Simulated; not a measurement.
Single-point calculation of NaTl

- system: NaTl (4 atoms in the cell)
- method: DFT r2SCAN, scalar-relativistic, plane waves, PAW, no spin polarisation

The structure derives from an entry of the Crystallography Open Database. It belongs to a series of runs on one base structure; here: bands on a fine mesh, Fermi surface. Figures and captions count atoms from 1; the log counts them from 0 in places.

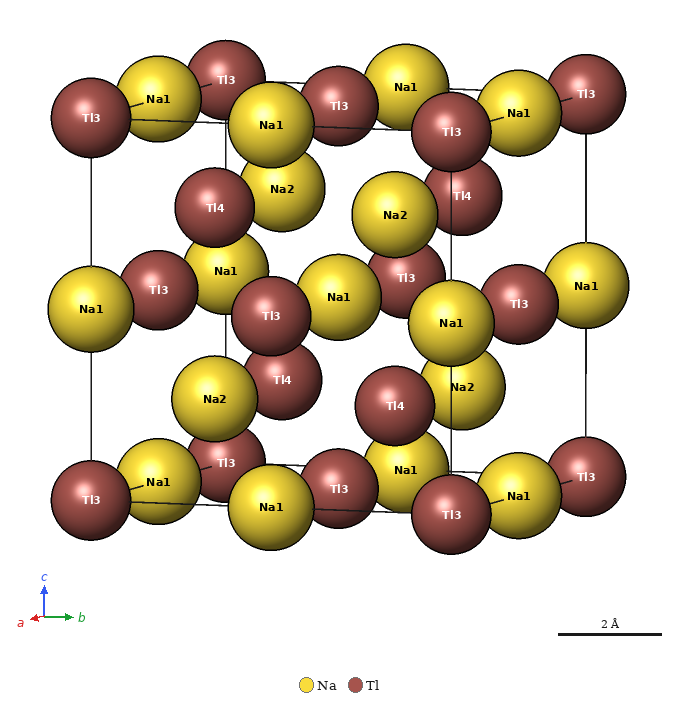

Fig. 1: The structure (spheres-only view of the cell 4 times as large as that of the calculation, set on its symmetry axes, seen slightly off an axis; atoms are numbered from 1 in the order of the input). An atom can appear more than once, as a periodic image.

Key numbers:

```json
{"quantity": "outcome", "value": "converged"}
{"quantity": "space group (tolerance 0.01 Å)", "value": "Fd-3m (227)"}
{"quantity": "electrons treated", "value": "44"}
{"quantity": "free energy", "value": "−25895.0611 eV"}
{"quantity": "Fermi energy", "value": "7.751 eV"}
{"quantity": "gap on the k-point mesh", "value": "none (metallic)"}
{"quantity": "pressure", "value": "0.06 GPa"}
{"quantity": "largest force (length of the vector)", "value": "under 0.001 eV/Å"}
{"quantity": "hardware", "value": "4 threads of Arm Neoverse V1, 24 GiB of memory available, shared host"}
{"quantity": "wall time", "value": "7.4 s (CPU time 28 s)"}
{"quantity": "peak memory", "value": "0.7 GiB"}
```

Notes:

Spin–orbit coupling is left out, which matters for Tl.

Input:
```yaml
crystal:
  lattice:
    - [0.0, 3.7353000816, 3.7353000816]
    - [3.7353000816, 0.0, 3.7353000816]
    - [3.7353000816, 3.7353000816, 0.0]
  atoms:
    - { symbol: Na, position: [0.5, 0.5, 0.5] }
    - { symbol: Na, position: [0.75, 0.75, 0.75] }
    - { symbol: Tl, position: [0.0, 0.0, 0.0] }
    - { symbol: Tl, position: [0.25, 0.25, 0.25] }
basis:
  ecutwfc: 500
  ecutrho_ratio: 4
kpoints:
  mp_grid: { grid: [8, 8, 8] }
hamiltonian:
  xc: r2scan
scf:
  occupations: { method: gaussian, width: 0.05 }
output:
  forces: true
  stress: true
  eigenvalues: true
  eigenstates:
    nscf_kmesh: { grid: [10, 10, 10] }
    de_dk: true
    e_range: [-2.5, 2.5]
  write_density: true
  write_potential: true
  elf: true
  volumetric_format: npy
```

Command:
```bash
dft run input.yaml --threads 4 --pin off --max-ram 9216MiB --backend cpu --events-out ev --progress --plain --runs-dir out
```

Log:
```
Engine: dft, aarch64-unknown-linux-gnu
Pseudopotentials: kind: paw
Pseudopotential: Na, paw, valence charge 9, recommended cutoff 500 eV (meta_gga), Na.paw
Pseudopotential: Tl, paw, valence charge 13, recommended cutoff 500 eV (meta_gga), Tl.paw
Functional definition: r2SCAN
  parameter k0 = 0.174
  parameter k1 = 0.065
  parameter a1 = 4.9479
  exchange = r2scan_x(k0 = k0, k1 = k1, a1 = a1)
  correlation = r2scan_c
Crystal: 4 atoms, lattice volume = 104.233 Å³
Basis set: ecut = 500 eV, 2685 PW (Γ), exchange–correlation on 160×160×160 points (64 copies of the dense FFT grid, shifted against one another)
Bands: 27, of which v1, the nominal top of the filled ones, is band 22 counted from 1 (21 counted from 0)
Symmetry: 48 space group operations
Space group: Fd-3m (ITA 227), of the structure as read, at distance tolerance 4.7e-5 Å
k-points: 29 of 512
Non-local potential: Na, projectors of the file, l = 0: 3, l = 1: 2, l = 2: 1
Non-local potential: Tl, projectors of the file, l = 0: 2, l = 1: 2, l = 2: 2, l = 3: 1
PAW form: soft (Blöchl's): semilocal exchange-correlation on the pseudo side does not see the compensation charge
PAW frozen core: Na, regenerated for the run's functional (the file was generated under x = pbe(κ = 0.804, μ = 0.2195149727645171), c = pbe(β = 0.06672455060314922))
PAW frozen core: Tl, regenerated for the run's functional (the file was generated under x = pbe(κ = 0.804, μ = 0.2195149727645171), c = pbe(β = 0.06672455060314922))
PAW one-centre angular grid: Na, 302 points (default); XC on 339 of its mesh's 2595 points in the sphere
PAW one-centre angular grid: Tl, 590 points (default); XC on 160 Gauss nodes
Initial density: superposition of atomic densities (neutral atoms: chi_scale 0, normalization atom), corrected by the library's trained network
Initial wavefunctions: pseudopotential atomic-orbital guess
Functional: x = r2scan, c = r2scan; τ floored in thin density (d = 2e-4 eV/Å³)
SCF iter   1: F=—  HF=-25895.052220 eV  |F-HF|=—  |Δ(HF+E_count)|=         —  Δρ=9.08e-3  dr2=6.41e-2  dr2_τ=2.18e-2  ethr=1.77e-3  ⟨swp⟩=6.3  Hψ=3289  notcnv=0
preconditioner: auto → none  [insulator: Δε(μ)=0.063 eV  Ē_g=13.164 eV  σ=0.050 eV  W_gap=0.62  n_scr=14 (ndim 8)  ℏωp=19.2 eV  f_vac=0.000  D(μ)=1.02/eV (n_scr^D=0)  ε∞_Penn≈3.1]
SCF iter   2: F=—  HF=-25895.058487 eV  |F-HF|=—  |Δ(HF+E_count)|=   6.27e-3  Δρ=2.16e-3  dr2=3.72e-3  dr2_τ=1.85e-3  ethr=1.46e-4  ⟨swp⟩=2.5  Hψ=1739  notcnv=0  defer=21
SCF iter   3: F=—  HF=-25895.060562 eV  |F-HF|=—  |Δ(HF+E_count)|=   2.08e-3  Δρ=1.01e-3  dr2=7.56e-4  dr2_τ=7.83e-5  ethr=8.44e-6  ⟨swp⟩=3.0  Hψ=1457  notcnv=0  defer=21
SCF iter   4: F=—  HF=-25895.061079 eV  |F-HF|=—  |Δ(HF+E_count)|=   5.17e-4  Δρ=1.52e-4  dr2=2.54e-5  dr2_τ=1.86e-6  ethr=1.72e-6  ⟨swp⟩=2.9  Hψ=1363  notcnv=0  defer=21
SCF iter   5: F=—  HF=-25895.061074 eV  |F-HF|=—  |Δ(HF+E_count)|=   5.20e-6  Δρ=3.79e-5  dr2=7.76e-7  dr2_τ=7.39e-8  ethr=5.77e-8  ⟨swp⟩=2.0  Hψ=1402  notcnv=0  defer=21
SCF iter   6: F=—  HF=-25895.061075 eV  |F-HF|=—  |Δ(HF+E_count)|=   1.05e-6  Δρ=5.46e-6  dr2=2.86e-8  dr2_τ=2.51e-9  ethr=1.76e-9  ⟨swp⟩=3.0  Hψ=1351  notcnv=0  defer=21
SCF iter   7: F=—  HF=-25895.061075 eV  |F-HF|=—  |Δ(HF+E_count)|=   3.71e-8  Δρ=4.81e-7  dr2=2.71e-10  dr2_τ=2.26e-11  ethr=6.51e-11  ⟨swp⟩=2.0  Hψ=1345  notcnv=0  defer=21
SCF iter   8: F=-25895.061075 eV  HF=-25895.061075 eV  |F-HF|=1.09e-11  |Δ(HF+E_count)|=  7.06e-10  Δρ=6.15e-8  dr2=2.33e-12  dr2_τ=1.36e-13  ethr=1.00e-12  ⟨swp⟩=7.2  Hψ=4264  notcnv=0
SCF 1 converged in 8 iterations: F = -25895.061075 eV  dr2 = 2.33e-12
  greatest PAW one-centre occupation: 1.000 electrons in one spin orbital (limit 2), on the Na atom at site 1 (counted from 0), in its partial waves of l = 0
NSCF: frozen V_eff on 47 k-points
SCF converged after 8 iterations
Free energy (F): -25895.061075 eV
Harris-Foulkes:  -25895.061075 eV  (|F-HF|=1.09e-11)
Internal energy: -25895.060278 eV  (E = F + TS)
E sigma→0 (E₀):  -25895.060677 eV
Entropy (-TS):   -0.000797 eV (-0.199 meV/atom)
Fermi energy:    7.751046 eV
--- Per-component energies (eV) ---
  E_band       = -475.037290
  E_kinetic    = 912.963112
  E_local      = -4395.378936  (includes V_loc(G=0)·N_el)
  E_nonlocal   = 865.261206
  E_hartree    = 1600.577170
  E_xc         = -509.008177
  E_vxc        = -423.040957  (∫ρ·V_xc dr)
  E_paw        = -20922.514255  (= ΣΔE_a)
  E_vpaw       = -670.533280  (= ΣTr[D̂ρ^β])
  E_aug_tail   = 0.000030  (compensation charges beyond the density's cutoff)
  E_vtau       = 34.537180  (kinetic-family band-sum trace: ∫τ·v_τ [+ j·A + Jᵃ·Aᵃ] dr)
  E_ewald      = -3448.987418
  E_core_change = 2.026987  (= ΣΔE_core)
  E_smearing   = -0.000797  (= −TS)
  E_closure    = -0.000000  (closes the sum)
  Σ components = -25895.061075   (vs F -25895.061075, Δ=0.00e0)
--- Forces (eV/Å), atoms counted from 1 ---
  atom   1  Na     0.00000000    -0.00000000     0.00000000
  atom   2  Na     0.00000000     0.00000000    -0.00000000
  atom   3  Tl    -0.00000000    -0.00000000     0.00000000
  atom   4  Tl    -0.00000000    -0.00000000     0.00000000
  max |Σ_I F_I| component: 1.16e-17 eV/Å
--- Stress (GPa, compression-positive) ---
        0.063056       0.000000       0.000000
        0.000000       0.063056      -0.000000
       -0.000000      -0.000000       0.063056
  P = ⅓ Tr σ = 0.0631 GPa (0.631 kbar)
--- Band table (eV; the first three rows and the last of 29) ---
  k-point 0: bands = ["-48.0986", "-48.0908", "-18.5315", "-18.5315", "-18.5315", "-18.4959", "-18.4959", "-18.4959", "-4.6717", "-4.6717", "-4.6717", "-4.6456", "-4.6456", "-4.2623", "-4.2623", "-4.2623", "-4.1911", "-4.1911", "-1.6933", "4.9139", "8.5181", "8.5181", "8.5181", "9.4540", "9.4540", "9.4540", "10.4985"]
  k-point 1: bands = ["-48.0983", "-48.0910", "-18.5323", "-18.5323", "-18.5316", "-18.4961", "-18.4952", "-18.4952", "-4.6938", "-4.6938", "-4.6715", "-4.6164", "-4.6164", "-4.2736", "-4.2736", "-4.2707", "-4.1827", "-4.1827", "-1.5645", "4.4684", "7.7890", "8.1540", "8.1540", "9.8633", "9.8633", "9.9360", "11.5749"]
  k-point 2: bands = ["-48.0977", "-48.0916", "-18.5339", "-18.5339", "-18.5318", "-18.4965", "-18.4937", "-18.4937", "-4.7115", "-4.7115", "-4.6709", "-4.5846", "-4.5846", "-4.2910", "-4.2888", "-4.2888", "-4.1715", "-4.1715", "-1.1944", "3.4409", "7.0513", "7.6779", "7.6779", "10.2520", "10.2520", "10.9772", "12.1016"]
  k-point 28: bands = ["-48.0947", "-48.0947", "-18.5406", "-18.5406", "-18.5142", "-18.5142", "-18.4876", "-18.4876", "-4.7657", "-4.7657", "-4.5475", "-4.5475", "-4.4365", "-4.4365", "-4.3733", "-4.3733", "-4.1114", "-4.1114", "0.8468", "0.8468", "5.2947", "5.2947", "9.8288", "9.8288", "10.9814", "10.9814", "15.1821"]
--- Fermi surface from the table of eigenstates, both spin states counted (twice the sheets' area in a run without spin) ---
  How far the three rows differ hints at the mesh's error and does not bound it.
  reading                E - E_F (eV)   area (Å⁻²)  resistivity times mean free path along x, y, z (Ω·m²), under one mean free path over the surface
  by tetrahedra                0.0552       10.280  2.9738e-15  2.9738e-15  2.9738e-15
  by the states' slopes  not read: the table lacks a row of a band that the level cuts (widen output.eigenstates.e_range, raise output.eigenstates.top_band)
  on every second point        0.0973        4.928  6.2041e-15  6.2041e-15  6.2041e-15
```

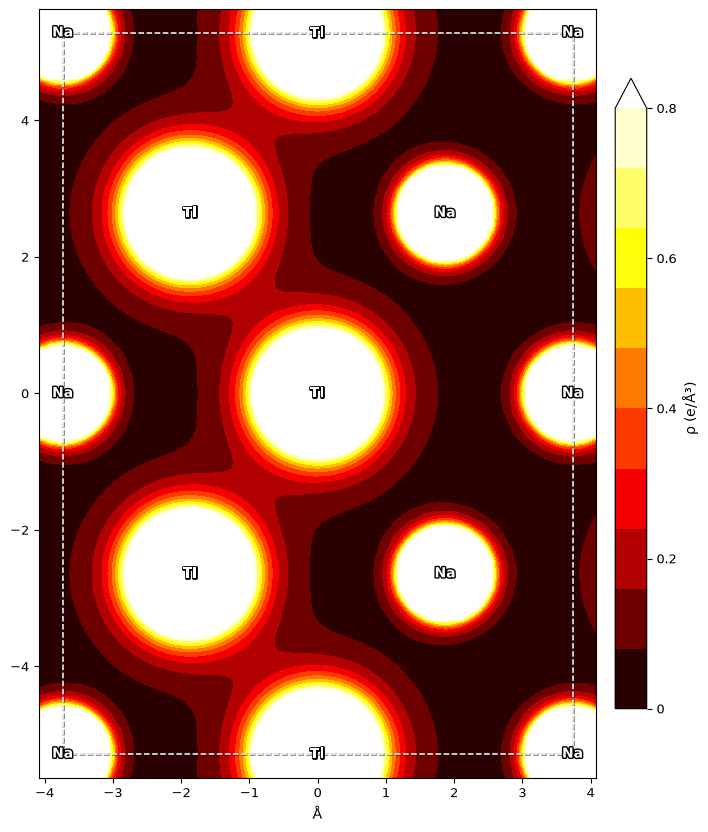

Fig. 2: Valence charge density (pseudo) on the (011) plane of the conventional cell. Na–Na (3.23 Å): ρ at the midpoint is about 0.03 e/Å³. Na–Tl (3.23 Å): ρ is about 0.1 e/Å³ halfway, with its minimum of 0.06 e/Å³ about 1.3 Å from Na. Tl–Tl (3.23 Å): ρ at the midpoint is about 0.18 e/Å³. Away from the nuclei the density in this plane falls to 0.03 e/Å³ at its lowest. Core electrons are frozen (PAW), so the fields are smoothed inside the atomic spheres.

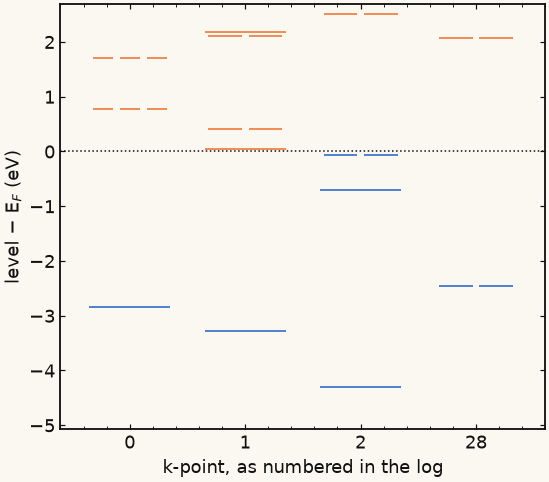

Fig. 3: Kohn–Sham levels near the Fermi level (dotted) at the few k-points that the log prints; levels within 0.02 eV of each other stand side by side. The system is metallic on the full mesh.
